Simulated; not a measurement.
The input:

```
crystal:
  lattice:
    - [3.5412955556, 0.0, 0.0]
    - [0.0, 4.1082030536, 0.0]
    - [0.0, 0.0, 31.3507275191]
  atoms:
    - { symbol: Ge, position: [0.75, 0.6276891923, 0.459266343] }
    - { symbol: S, position: [0.25, 0.0123526691, 0.4655524601] }
    - { symbol: S, position: [0.75, 0.5123526691, 0.5344475399] }
    - { symbol: Ge, position: [0.25, 0.1276891923, 0.540733657] }
  periodic: [true, true, false]
basis:
  ecutwfc: 420
kpoints:
  mp_grid: { grid: [8, 6, 1] }
  band_path:
    path:
      - [0, 0, 0]
      - [0.5, 0, 0]
      - [0.5, 0.5, 0]
      - [0, 0.5, 0]
      - [0, 0, 0]
      - [0.5, 0.5, 0]
    npoints: 8
hamiltonian:
  xc: pbe
  dispersion: d3bj
scf:
  occupations: { method: gaussian, width: 0.02 }
output:
  forces: true
  stress: true
  eigenvalues: true
  write_density: true
  write_potential: true
  elf: true
  volumetric_format: npy
relax:
  adjacent_minimum: "off"
  f_tol: 0.01
  max_steps: 40
```

Launched with:
```bash
dft run input.yaml --threads 2 --pin off --max-ram 5120MiB --backend cpu --events-out ev --progress --plain --runs-dir out
```

What does the calculation give for the electronic structure? The path is Γ–X–S–Y–Γ–S.

The material is gapped. The gap along this path is 0.93 eV, from the valence-band top between Y and Γ to the conduction-band bottom at Γ; the smallest direct gap, at Γ, is only slightly larger at 0.96 eV. The direct gaps are 0.96 eV at Γ and 3.05 eV at X.

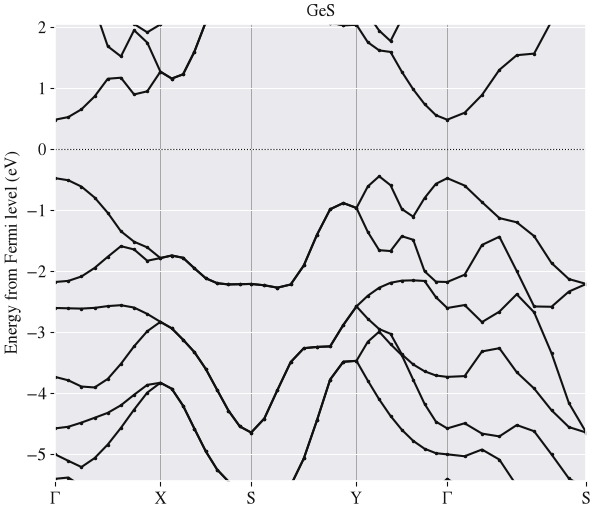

Band structure. Energies are counted from the Fermi level.

The PBE+D3(BJ) relaxation behind this (4 atoms in its input) took 83 s of wall time on 2 threads of Arm Neoverse V1, with a peak memory of 0.7 GiB. The host was shared, and the program was a development build.
